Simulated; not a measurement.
# Ta2O5: a trial structure relaxed, part 2 of 3

Where does Ta2O5 go from the start given, structure reported for this formula (C2/c, No. 15)?

DFT PBE, scalar-relativistic, plane waves, PAW. Earlier steps stand in the parts before.

## (3) A loose first relaxation

input.yaml

```yaml
crystal:
  lattice:
    - [6.39265, -2.42685, 0.0]
    - [6.39265, 2.42685, 0.0]
    - [-1.36195, 0.0, 5.35719]
  atoms:
    - { symbol: Ta, position: [0.8925, 0.3865, 0.7623] }
    - { symbol: Ta, position: [0.6135, 0.1075, 0.7377] }
    - { symbol: Ta, position: [0.1075, 0.6135, 0.2377] }
    - { symbol: Ta, position: [0.3865, 0.8925, 0.2623] }
    - { symbol: O, position: [0.898, 0.102, 0.75] }
    - { symbol: O, position: [0.102, 0.898, 0.25] }
    - { symbol: O, position: [0.338, 0.44, 0.49] }
    - { symbol: O, position: [0.56, 0.662, 0.01] }
    - { symbol: O, position: [0.662, 0.56, 0.51] }
    - { symbol: O, position: [0.44, 0.338, 0.99] }
    - { symbol: O, position: [0.868, 0.73, 0.855] }
    - { symbol: O, position: [0.27, 0.132, 0.645] }
    - { symbol: O, position: [0.132, 0.27, 0.145] }
    - { symbol: O, position: [0.73, 0.868, 0.355] }
basis:
  ecutwfc: 420
kpoints:
  mp_grid: { grid: [4, 4, 4] }
hamiltonian:
  xc: pbe
scf:
  occupations: { method: gaussian, width: 0.1 }
  lower_state_search: "off"
output:
  forces: true
  stress: true
  eigenvalues: true
relax:
  adjacent_minimum: "off"
  f_tol: 0.04
  max_steps: 70
  cell: { stress_tol: 0.4 }
```

Standard output:

```text
Warning: RAYON_NUM_THREADS=1 ignored (pool sized by the plan → 1); use --threads N
[... 9 set-up lines as earlier in the session ...]
Crystal: 14 atoms, lattice volume = 166.223 Å³
Basis set: ecut = 420 eV, 3249 PW (Γ), exchange–correlation on 96×96×80 points (8 copies of the dense FFT grid, shifted against one another)
Bands: 70, of which v1, the nominal top of the filled ones, is band 56 counted from 1 (55 counted from 0)
[... 2 set-up lines as earlier in the session ...]
k-points: 24 of 64
[... 8 set-up lines as earlier in the session ...]
SCF iter   1: F=—  HF=-45415.749647 eV  |F-HF|=—  |Δ(HF+E_count)|=         —  Δρ=4.26e-3  dr2=1.45e-2  ethr=1.77e-3  ⟨swp⟩=5.5  Hψ=6640  notcnv=0
preconditioner: auto → Resta (q_TF=auto, 2.555 Å⁻¹)  ε∞=5.5  [insulator: Δε(μ)=3.712 eV  Ē_g=12.122 eV  σ=0.100 eV  W_gap=1.00  n_scr=40 (ndim 8)  ℏωp=25.8 eV  f_vac=0.049  D(μ)=0.00/eV (n_scr^D=0)  ε∞_Penn≈5.5]
SCF iter   2: F=—  HF=-45415.750053 eV  |F-HF|=—  |Δ(HF+E_count)|=   4.07e-4  Δρ=2.16e-3  dr2=3.44e-3  ethr=1.29e-5  ⟨swp⟩=2.0  Hψ=2600  notcnv=0
SCF iter   3: F=—  HF=-45415.751306 eV  |F-HF|=—  |Δ(HF+E_count)|=   1.25e-3  Δρ=8.81e-4  dr2=1.16e-3  ethr=3.08e-6  ⟨swp⟩=2.0  Hψ=2368  notcnv=0
SCF iter   4: F=—  HF=-45415.751353 eV  |F-HF|=—  |Δ(HF+E_count)|=   4.69e-5  Δρ=2.00e-4  dr2=6.29e-5  ethr=1.04e-6  ⟨swp⟩=2.0  Hψ=2361  notcnv=0
SCF iter   5: F=—  HF=-45415.751509 eV  |F-HF|=—  |Δ(HF+E_count)|=   1.56e-4  Δρ=1.04e-4  dr2=1.44e-5  ethr=5.62e-8  ⟨swp⟩=2.0  Hψ=2469  notcnv=0
SCF iter   6: F=—  HF=-45415.751509 eV  |F-HF|=—  |Δ(HF+E_count)|=   1.54e-8  Δρ=3.55e-5  dr2=1.77e-6  ethr=1.28e-8  ⟨swp⟩=2.0  Hψ=2469  notcnv=0
SCF iter   7: F=—  HF=-45415.751509 eV  |F-HF|=—  |Δ(HF+E_count)|=   4.48e-7  Δρ=1.06e-5  dr2=1.92e-7  ethr=1.58e-9  ⟨swp⟩=2.0  Hψ=2292  notcnv=0
SCF iter   8: F=-45415.751510 eV  HF=-45415.751510 eV  |F-HF|=4.32e-8  |Δ(HF+E_count)|=   1.74e-7  Δρ=6.29e-6  dr2=6.85e-8  ethr=8.93e-11  ⟨swp⟩=9.2  Hψ=6640  notcnv=0
SCF 1 converged in 8 iterations: F = -45415.751510 eV  dr2 = 6.85e-8
relax step   1: F+E_penalty+E_count = -45415.75150957 eV  Δ(F+E_penalty+E_count) = +0.000e0 eV  max|allowed force component| = 6.024e0 eV/Å  Δτ_max = 0.0000 Å  P = +23.776 GPa  Ω = 166.223 Å³  (8 SCF iters, dr2 threshold 1.00e-7 eV, accepted)
Crystal: 14 atoms, lattice volume = 177.261 Å³
Basis set: ecut = 420 eV, 3505 PW (Γ), exchange–correlation on 96×96×80 points (8 copies of the dense FFT grid, shifted against one another)
Initial density: handed on by an earlier stage of this run
Initial wavefunctions: those handed on with the density
iter 1 solved again at ethr=4.79e-4 eV; its pass at ethr=3.10e-3 eV (dr2=5.37e-1 eV) is discarded
SCF iter   1: F=—  HF=-45417.985178 eV  |F-HF|=—  |Δ(HF+E_count)|=         —  Δρ=1.97e-2  dr2=5.34e-1  ethr=4.79e-4  ⟨swp⟩=1.0  Hψ=9780  notcnv=0
preconditioner: auto → Resta (q_TF=auto, 2.527 Å⁻¹)  ε∞=5.7  [insulator: Δε(μ)=3.458 eV  Ē_g=11.518 eV  σ=0.100 eV  W_gap=1.00  n_scr=42 (ndim 8)  ℏωp=24.9 eV  f_vac=0.069  D(μ)=0.00/eV (n_scr^D=0)  ε∞_Penn≈5.7]
SCF iter   2: F=—  HF=-45417.869972 eV  |F-HF|=—  |Δ(HF+E_count)|=   1.15e-1  Δρ=1.05e-2  dr2=1.61e-1  ethr=4.77e-4  ⟨swp⟩=2.0  Hψ=1994  notcnv=0
SCF iter   3: F=—  HF=-45417.831927 eV  |F-HF|=—  |Δ(HF+E_count)|=   3.80e-2  Δρ=3.43e-3  dr2=2.17e-2  ethr=1.44e-4  ⟨swp⟩=2.0  Hψ=2856  notcnv=0
SCF iter   4: F=—  HF=-45417.829054 eV  |F-HF|=—  |Δ(HF+E_count)|=   2.87e-3  Δρ=1.27e-3  dr2=2.82e-3  ethr=1.94e-5  ⟨swp⟩=2.0  Hψ=2569  notcnv=0
SCF iter   5: F=—  HF=-45417.829870 eV  |F-HF|=—  |Δ(HF+E_count)|=   8.16e-4  Δρ=4.14e-4  dr2=3.17e-4  ethr=2.51e-6  ⟨swp⟩=2.0  Hψ=2285  notcnv=0
SCF iter   6: F=—  HF=-45417.830091 eV  |F-HF|=—  |Δ(HF+E_count)|=   2.20e-4  Δρ=3.55e-4  dr2=2.04e-4  ethr=2.83e-7  ⟨swp⟩=2.0  Hψ=2634  notcnv=0
SCF iter   7: F=—  HF=-45417.830079 eV  |F-HF|=—  |Δ(HF+E_count)|=   1.21e-5  Δρ=5.91e-5  dr2=7.64e-6  ethr=1.82e-7  ⟨swp⟩=2.0  Hψ=2395  notcnv=0
SCF iter   8: F=—  HF=-45417.830093 eV  |F-HF|=—  |Δ(HF+E_count)|=   1.41e-5  Δρ=3.61e-5  dr2=2.03e-6  ethr=1.25e-9  ⟨swp⟩=7.9  Hψ=7375  notcnv=0
SCF iter   9: F=-45417.830093 eV  HF=-45417.830093 eV  |F-HF|=7.96e-8  |Δ(HF+E_count)|=   1.67e-7  Δρ=1.29e-5  dr2=2.30e-7  ethr=1.25e-9  ⟨swp⟩=5.2  Hψ=5511  notcnv=0
SCF 2 converged in 9 iterations: F = -45417.830093 eV  dr2 = 2.30e-7
relax step   2: F+E_penalty+E_count = -45417.83009290 eV  Δ(F+E_penalty+E_count) = -2.079e0 eV  max|allowed force component| = 1.745e0 eV/Å  Δτ_max = 0.1193 Å  P = -0.735 GPa  Ω = 177.261 Å³  energy of the carried Pulay correction = -4.757e-2 eV  (9 SCF iters, dr2 threshold 1.40e-6 eV, accepted)
Crystal: 14 atoms, lattice volume = 176.643 Å³
Basis set: ecut = 420 eV, 3475 PW (Γ), exchange–correlation on 96×96×80 points (8 copies of the dense FFT grid, shifted against one another)
iter 1 solved again at ethr=4.19e-5 eV; its pass at ethr=3.10e-3 eV (dr2=4.69e-2 eV) is discarded
SCF iter   1: F=—  HF=-45418.070396 eV  |F-HF|=—  |Δ(HF+E_count)|=         —  Δρ=5.94e-3  dr2=4.77e-2  ethr=4.19e-5  ⟨swp⟩=1.1  Hψ=8889  notcnv=0
preconditioner: auto → Resta (q_TF=auto, 2.529 Å⁻¹)  ε∞=5.8  [insulator: Δε(μ)=3.345 eV  Ē_g=11.407 eV  σ=0.100 eV  W_gap=1.00  n_scr=42 (ndim 8)  ℏωp=25.0 eV  f_vac=0.058  D(μ)=0.00/eV (n_scr^D=0)  ε∞_Penn≈5.8]
SCF iter   2: F=—  HF=-45418.062930 eV  |F-HF|=—  |Δ(HF+E_count)|=   7.47e-3  Δρ=3.13e-3  dr2=1.02e-2  ethr=4.19e-5  ⟨swp⟩=2.8  Hψ=2552  notcnv=0
SCF iter   3: F=—  HF=-45418.061830 eV  |F-HF|=—  |Δ(HF+E_count)|=   1.10e-3  Δρ=1.47e-3  dr2=3.36e-3  ethr=9.11e-6  ⟨swp⟩=2.0  Hψ=2458  notcnv=0
SCF iter   4: F=—  HF=-45418.061499 eV  |F-HF|=—  |Δ(HF+E_count)|=   3.31e-4  Δρ=2.81e-4  dr2=1.25e-4  ethr=3.00e-6  ⟨swp⟩=2.2  Hψ=2522  notcnv=0
SCF iter   5: F=—  HF=-45418.061653 eV  |F-HF|=—  |Δ(HF+E_count)|=   1.53e-4  Δρ=1.88e-4  dr2=5.47e-5  ethr=1.11e-7  ⟨swp⟩=2.0  Hψ=2640  notcnv=0
SCF iter   6: F=—  HF=-45418.061645 eV  |F-HF|=—  |Δ(HF+E_count)|=   7.93e-6  Δρ=4.10e-5  dr2=2.44e-6  ethr=4.89e-8  ⟨swp⟩=2.0  Hψ=2598  notcnv=0
SCF iter   7: F=-45418.061646 eV  HF=-45418.061646 eV  |F-HF|=1.43e-8  |Δ(HF+E_count)|=   1.73e-6  Δρ=1.30e-5  dr2=2.77e-7  ethr=1.25e-9  ⟨swp⟩=6.2  Hψ=6706  notcnv=0
SCF 3 converged in 7 iterations: F = -45418.061646 eV  dr2 = 2.77e-7
relax step   3: F+E_penalty+E_count = -45418.06164644 eV  Δ(F+E_penalty+E_count) = -2.316e-1 eV  max|allowed force component| = 8.529e-1 eV/Å  Δτ_max = 0.0360 Å  P = -1.419 GPa  Ω = 176.643 Å³  energy of the carried Pulay correction = -4.499e-2 eV  (7 SCF iters, dr2 threshold 1.40e-6 eV, accepted)
[... 14 lines left out ...]
relax step   4: F+E_penalty+E_count = -45418.08849818 eV  Δ(F+E_penalty+E_count) = -2.685e-2 eV  max|allowed force component| = 8.635e-1 eV/Å  Δτ_max = 0.1338 Å  P = +0.398 GPa  Ω = 173.707 Å³  energy of the carried Pulay correction = -3.259e-2 eV  (9 SCF iters, dr2 threshold 1.40e-6 eV, accepted)
[... 12 lines left out ...]
relax step   5: F+E_penalty+E_count = -45418.24651288 eV  Δ(F+E_penalty+E_count) = -1.580e-1 eV  max|allowed force component| = 1.268e-1 eV/Å  Δτ_max = 0.0721 Å  P = +0.282 GPa  Ω = 172.619 Å³  energy of the carried Pulay correction = -2.794e-2 eV  (7 SCF iters, dr2 threshold 1.40e-6 eV, accepted)
[... 11 lines left out ...]
relax step   6: F+E_penalty+E_count = -45418.25841741 eV  Δ(F+E_penalty+E_count) = -1.190e-2 eV  max|allowed force component| = 5.917e-2 eV/Å  Δτ_max = 0.0533 Å  P = -0.028 GPa  Ω = 173.074 Å³  energy of the carried Pulay correction = -2.989e-2 eV  (6 SCF iters, dr2 threshold 1.40e-6 eV, accepted)
[... 11 lines left out ...]
relax step   7: F+E_penalty+E_count = -45418.26111361 eV  Δ(F+E_penalty+E_count) = -2.696e-3 eV  max|allowed force component| = 3.221e-2 eV/Å  Δτ_max = 0.0081 Å  P = +0.175 GPa  Ω = 172.662 Å³  energy of the carried Pulay correction = -2.813e-2 eV  (6 SCF iters, dr2 threshold 2.19e-7 eV, accepted)
[... 10 lines left out ...]
relax step   8: F+E_penalty+E_count = -45418.29745849 eV  Δ(F+E_penalty+E_count) = -3.634e-2 eV  max|allowed force component| = 3.205e-2 eV/Å  Δτ_max = 0.0000 Å  P = +0.538 GPa  Ω = 172.662 Å³  stress off target by 7.26e-1 GPa  SCF on the basis re-selected at this cell (its energy is not comparable with the rows above)  (6 SCF iters)
[... 11 lines left out ...]
relax step   9: F+E_penalty+E_count = -45418.29555281 eV  Δ(F+E_penalty+E_count) = +1.906e-3 eV  max|allowed force component| = 2.238e-2 eV/Å  Δτ_max = 0.0065 Å  P = -0.184 GPa  Ω = 173.376 Å³  energy of the carried Pulay correction = -3.096e-3 eV  (6 SCF iters, dr2 threshold 1.32e-6 eV, accepted)
iter 1 solved again at ethr=5.58e-8 eV; its pass at ethr=3.10e-3 eV (dr2=6.25e-5 eV) is discarded
SCF iter   1: F=—  HF=-45418.298106 eV  |F-HF|=—  |Δ(HF+E_count)|=         —  Δρ=8.74e-5  dr2=6.00e-7  ethr=5.58e-8  ⟨swp⟩=3.2  Hψ=10948  notcnv=0
preconditioner: auto → Resta (q_TF=auto, 2.537 Å⁻¹)  ε∞=6.0  [insulator: Δε(μ)=3.149 eV  Ē_g=11.331 eV  σ=0.100 eV  W_gap=1.00  n_scr=42 (ndim 8)  ℏωp=25.2 eV  f_vac=0.052  D(μ)=0.00/eV (n_scr^D=0)  ε∞_Penn≈6.0]
SCF iter   2: F=—  HF=-45418.298235 eV  |F-HF|=—  |Δ(HF+E_count)|=   1.28e-4  Δρ=4.41e-5  dr2=1.94e-7  ethr=5.36e-10  ⟨swp⟩=2.0  Hψ=2667  notcnv=0
SCF iter   3: F=—  HF=-45418.298281 eV  |F-HF|=—  |Δ(HF+E_count)|=   4.62e-5  Δρ=1.56e-5  dr2=4.02e-8  ethr=1.73e-10  ⟨swp⟩=2.2  Hψ=2383  notcnv=0
SCF iter   4: F=-45418.298287 eV  HF=-45418.298287 eV  |F-HF|=1.42e-8  |Δ(HF+E_count)|=   6.06e-6  Δρ=1.29e-6  dr2=4.00e-9  ethr=8.00e-12  ⟨swp⟩=4.6  Hψ=6781  notcnv=0
SCF 10 converged in 4 iterations: F = -45418.298287 eV  dr2 = 4.00e-9
relax step  10: F+E_penalty+E_count = -45418.29828710 eV  Δ(F+E_penalty+E_count) = -2.734e-3 eV  max|allowed force component| = 2.242e-2 eV/Å  Δτ_max = 0.0000 Å  P = -0.171 GPa  Ω = 173.376 Å³  stress off target by 2.11e-1 GPa  SCF on the basis re-selected at this cell (its energy is not comparable with the rows above)  (4 SCF iters)
basis re-selected at this cell: Δ(F+E_penalty+E_count) = -2.734e-3 eV, ΔP = +0.013 GPa vs the last step (what re-selecting the basis moved, of the pressure what is left beyond the Pulay correction that the steps carried, after the strain that the cell walked since its last selection, with what the two solves' SCF thresholds leave and, on support functions, any second-order correction that the steps lacked; it is no measure of the basis error at this ecutwfc). This SCF's stress stands 2.11e-1 GPa from its target on what of the cell is left free (relax.cell.stress_tol is 4.00e-1 GPa) and its largest allowed force component is 2.24e-2 eV/Å (relax.f_tol is 4.00e-2 eV/Å): within both
SCF converged after 4 iterations
Free energy (F): -45418.298287 eV
Harris-Foulkes:  -45418.298287 eV  (|F-HF|=1.42e-8)
Internal energy: -45418.298287 eV  (E = F + TS)
E sigma→0 (E₀):  -45418.298287 eV
Fermi energy:    9.925775 eV
--- Per-component energies (eV) ---
  E_band       = -910.275517
  E_kinetic    = 3196.671501
  E_local      = -7169.461386  (includes V_loc(G=0)·N_el)
  E_nonlocal   = 536.465520
  E_hartree    = 2541.978594
  E_xc         = -1604.806520
  E_vxc        = -1748.148170  (∫ρ·V_xc dr)
  E_paw        = -35168.038434  (= ΣΔE_a)
  E_vpaw       = -809.788658  (= ΣTr[D̂ρ^β])
  E_aug_tail   = 0.025246  (compensation charges beyond the density's cutoff)
  E_ewald      = -7751.132807
  E_smearing   = -0.000000  (= −TS)
  E_closure    = -0.000000  (closes the sum)
  Σ components = -45418.298287   (vs F -45418.298287, Δ=0.00e0)
--- Forces (eV/Å), atoms counted from 1 ---
  atom   1  Ta    -0.01906236     0.00571933    -0.01113407
  atom   2  Ta     0.01906236     0.00571933     0.01113407
  atom   3  Ta     0.01906236    -0.00571933     0.01113407
  atom   4  Ta    -0.01906236    -0.00571933    -0.01113407
  atom   5  O      0.00000000     0.02242078     0.00000000
  atom   6  O     -0.00000000    -0.02242078    -0.00000000
  atom   7  O     -0.00473265     0.00822846    -0.01782117
  atom   8  O      0.00473265     0.00822846     0.01782117
  atom   9  O      0.00473265    -0.00822846     0.01782117
  atom  10  O     -0.00473265    -0.00822846    -0.01782117
  atom  11  O      0.00405970     0.00827748    -0.00417403
  atom  12  O     -0.00405970     0.00827748     0.00417403
  atom  13  O     -0.00405970    -0.00827748     0.00417403
  atom  14  O      0.00405970    -0.00827748    -0.00417403
  max |Σ_I F_I| component: 8.67e-18 eV/Å
--- Stress (GPa, compression-positive) ---
       -0.206536       0.000000       0.015389
        0.000000      -0.141629       0.000000
        0.015389       0.000000      -0.163473
  P = ⅓ Tr σ = -0.1705 GPa (-1.705 kbar)
--- Band table (eV; the first three rows and the last of 24) ---
  k-point 0: bands = ["-59.0875", "-59.0819", "-59.0817", "-59.0813", "-25.7866", "-25.7860", "-25.7351", "-25.7254", "-25.6879", "-25.6770", "-25.6056", "-25.5855", "-25.5810", "-25.5732", "-25.5673", "-25.5457", "-9.5543", "-8.6910", "-8.6763", "-8.4441", "-8.1732", "-8.0476", "-7.7534", "-7.6341", "-7.5091", "-7.4929", "2.8063", "3.1785", "3.3690", "3.5484", "3.6683", "3.6787", "3.7720", "3.9822", "4.3202", "4.7281", "4.9160", "5.1181", "5.2424", "5.7154", "6.0630", "6.1656", "6.5117", "6.5215", "6.5298", "6.5371", "6.9588", "7.0493", "7.2104", "7.2678", "7.5613", "7.6439", "7.6863", "7.8393", "7.9900", "8.3526", "11.8030", "11.8835", "12.4162", "12.4449", "12.6136", "12.9037", "13.1765", "13.4046", "13.6003", "13.7425", "14.5527", "15.0300", "15.0635", "15.5850"]
  k-point 1: bands = ["-59.0869", "-59.0832", "-59.0815", "-59.0809", "-25.7793", "-25.7743", "-25.7204", "-25.7096", "-25.6814", "-25.6792", "-25.6197", "-25.6126", "-25.5878", "-25.5836", "-25.5638", "-25.5477", "-9.3757", "-8.6665", "-8.5378", "-8.3574", "-8.1448", "-8.0709", "-7.8792", "-7.7615", "-7.6824", "-7.6199", "3.0446", "3.2623", "3.3713", "3.5674", "3.8918", "3.9449", "4.0721", "4.2278", "4.5027", "4.5661", "4.8170", "5.1434", "5.2142", "5.5585", "5.5600", "6.0693", "6.0938", "6.5377", "6.5540", "6.6176", "6.7960", "6.8609", "6.9960", "7.1596", "7.3402", "7.6721", "7.6917", "7.8596", "7.9617", "8.2834", "11.9173", "12.1144", "12.4462", "12.5937", "12.5965", "13.0510", "13.0947", "13.5279", "13.9837", "14.0160", "14.3568", "14.7070", "15.6357", "15.6879"]
  k-point 2: bands = ["-59.0852", "-59.0852", "-59.0811", "-59.0811", "-25.7670", "-25.7670", "-25.6889", "-25.6889", "-25.6778", "-25.6778", "-25.6430", "-25.6430", "-25.6001", "-25.6001", "-25.5544", "-25.5544", "-8.9486", "-8.9486", "-8.2354", "-8.2354", "-8.0441", "-8.0441", "-7.9893", "-7.9893", "-7.8899", "-7.8899", "3.3483", "3.3483", "3.6233", "3.6233", "3.9046", "3.9046", "4.4683", "4.4683", "4.6586", "4.6586", "5.0177", "5.0177", "5.4175", "5.4175", "5.5675", "5.5675", "5.8571", "5.8571", "6.2404", "6.2404", "6.7623", "6.7623", "6.9357", "6.9357", "7.6480", "7.6480", "7.7749", "7.7749", "8.0769", "8.0769", "12.0772", "12.0772", "12.5016", "12.5016", "13.1036", "13.1036", "13.6657", "13.6657", "13.8966", "13.8966", "14.3497", "14.3497", "15.9730", "15.9730"]
  k-point 23: bands = ["-59.0847", "-59.0847", "-59.0815", "-59.0815", "-25.7522", "-25.7522", "-25.6935", "-25.6935", "-25.6708", "-25.6708", "-25.6189", "-25.6189", "-25.6012", "-25.6012", "-25.5957", "-25.5957", "-8.7560", "-8.7560", "-8.3982", "-8.3982", "-8.1771", "-8.1771", "-7.9409", "-7.9409", "-7.8496", "-7.8496", "3.2622", "3.2622", "3.6653", "3.6653", "3.9185", "3.9185", "4.5849", "4.5849", "4.6884", "4.6884", "5.1891", "5.1891", "5.2971", "5.2971", "5.6682", "5.6682", "5.8653", "5.8653", "6.1944", "6.1944", "6.5686", "6.5686", "6.9236", "6.9236", "7.4907", "7.4907", "7.9092", "7.9092", "8.0882", "8.0882", "11.6701", "11.6701", "12.8411", "12.8411", "13.0275", "13.0275", "13.8246", "13.8246", "13.9752", "13.9752", "14.3837", "14.3837", "15.7922", "15.7922"]
--- Relaxed structure (8 steps of the walk, 8 accepted, 2 SCFs on fresh bases) ---
  F+E_penalty+E_count = -45418.29828710 eV   max|allowed force component| = 2.242e-2 eV/Å   (the final SCF, on the basis selected at the relaxed cell)
  cell:  # Å, volume = 173.3760 Å³
    - [6.464043675711671, -2.462569082239096, 0.060262899123130036]
    - [6.464043675711671, 2.462569082239096, 0.060262899123130036]
    - [-1.326658660114674, 0.0, 5.4334887425914875]
  atoms:
    - { symbol: Ta, position: [0.8944399622059366, 0.3875682179205425, 0.7684203101303858] }
    - { symbol: Ta, position: [0.6124317820794576, 0.10556003779406349, 0.7315796898696145] }
    - { symbol: Ta, position: [0.10556003779406344, 0.6124317820794575, 0.23157968986961439] }
    - { symbol: Ta, position: [0.3875682179205425, 0.8944399622059366, 0.2684203101303857] }
    - { symbol: O, position: [0.890680752565807, 0.10931924743419309, 0.75] }
    - { symbol: O, position: [0.109319247434193, 0.8906807525658069, 0.24999999999999997] }
    - { symbol: O, position: [0.33770504900827525, 0.4385861115716799, 0.5167934238942586] }
    - { symbol: O, position: [0.5614138884283202, 0.6622949509917249, -0.016793423894258648] }
    - { symbol: O, position: [0.6622949509917249, 0.5614138884283202, 0.4832065761057413] }
    - { symbol: O, position: [0.4385861115716799, 0.33770504900827525, 1.0167934238942584] }
    - { symbol: O, position: [0.8637640411405095, 0.7269836760317213, 0.8724087953740277] }
    - { symbol: O, position: [0.2730163239682786, 0.13623595885949047, 0.6275912046259721] }
    - { symbol: O, position: [0.13623595885949044, 0.2730163239682785, 0.12759120462597207] }
    - { symbol: O, position: [0.7269836760317213, 0.8637640411405093, 0.37240879537402793] }
```

Wall time 2.6 min (1 thread of an Arm CPU, shared host); peak memory 0.55 GiB.

The steps of the relaxation:

```
step  E - E(step 1) (eV/cell)  largest force component (eV/Å)  pressure (GPa)  volume (Å³)
   1                   0.0000                          6.0245           23.78       166.22
   2                  -2.0786                          1.7452           -0.73       177.26
   3                  -2.3101                          0.8529           -1.42       176.64
   4                  -2.3370                          0.8635            0.40       173.71
   5                  -2.4950                          0.1268            0.28       172.62
   6                  -2.5069                          0.0592           -0.03       173.07
   7                  -2.5096                          0.0322            0.18       172.66
   8                  -2.5459                          0.0321            0.54       172.66
   9                  -2.5440                          0.0224           -0.18       173.38
  10                  -2.5468                          0.0224           -0.17       173.38
```

Step 1 is the start. Steps 8, 10 each repeat the geometry before them on a plane-wave basis chosen anew, so the energy can jump there without any move.

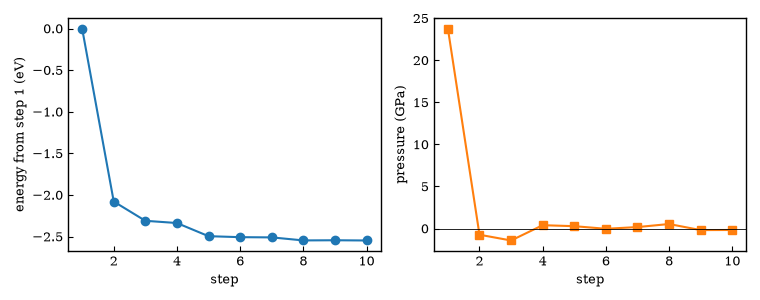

Energy and pressure along the relaxation.

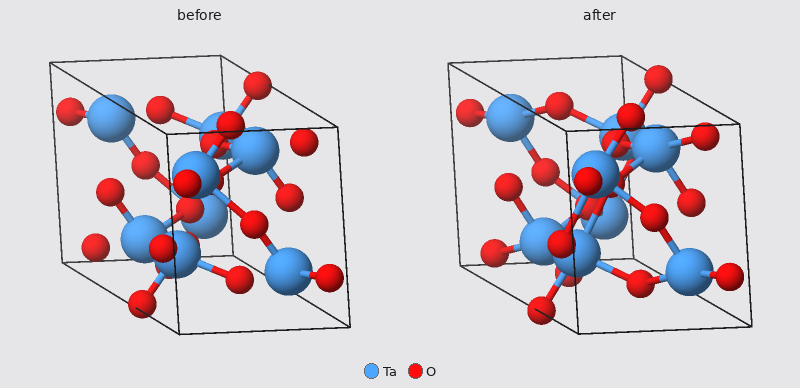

Before and after, at one scale.

Lengths and angles in the start's conventional setting:

|  | before | after | change |
| --- | --- | --- | --- |
| a (Å) | 12.785 | 12.929 | +1.1 % |
| b (Å) | 4.854 | 4.925 | +1.5 % |
| c (Å) | 5.528 | 5.593 | +1.2 % |
| β (°) | 104.26 | 103.19 | -1.0 % |
| volume (Å³/atom) | 11.87 | 12.38 | +4.3 % |
| shortest distance (Å) | 1.670 | 1.847 | +10.6 % |
| space group (0.01 Å) | C2/c | C2/c | same |

Forces and stress were held to the start's 4 operations: a distortion of lower symmetry was not tested.

[end of part 2 of 3]
